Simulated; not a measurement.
# How phonons limit the conductivity of Ru

Ruthenium (Ru), hexagonal, space group P6₃/mmc (No. 194), a = 2.719 Å and c = 4.296 Å. Computed with PBE: phonons by linear response on 8 × 8 × 4 wavevectors and couplings interpolated to a 48 × 48 × 24 mesh, at the computed lattice constants.

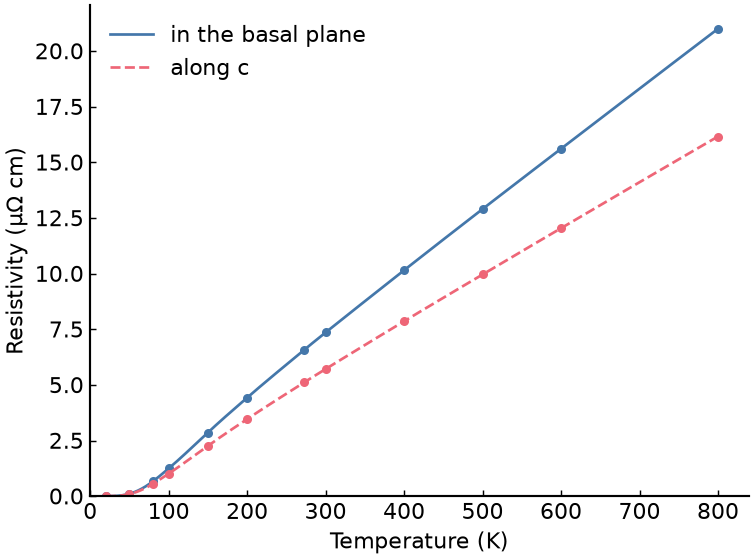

At 300 K scattering by phonons gives 7.35 μΩ cm in the basal plane and 5.71 μΩ cm along c. Above room temperature the resistivity in the basal plane rises as T to the power 1.07, almost in proportion to T. Between 20 and 50 K the resistivity rises as T to the power 6.1: fewer phonons are excited, and those that are scatter electrons through small angles. Impurities, defects and surfaces, which add to the resistivity of a real sample, are left out.

The run (DFPT phonons and electron-phonon coupling, PBE, Ru, 2 atoms, k-mesh 24×24×12, cutoff 420 eV, q-mesh 8×8×4, dense mesh 48×48×24) took 14 min on 1 × NVIDIA GB200 (shared by up to 2 runs) with 16 threads of Arm Neoverse V2, shared host.
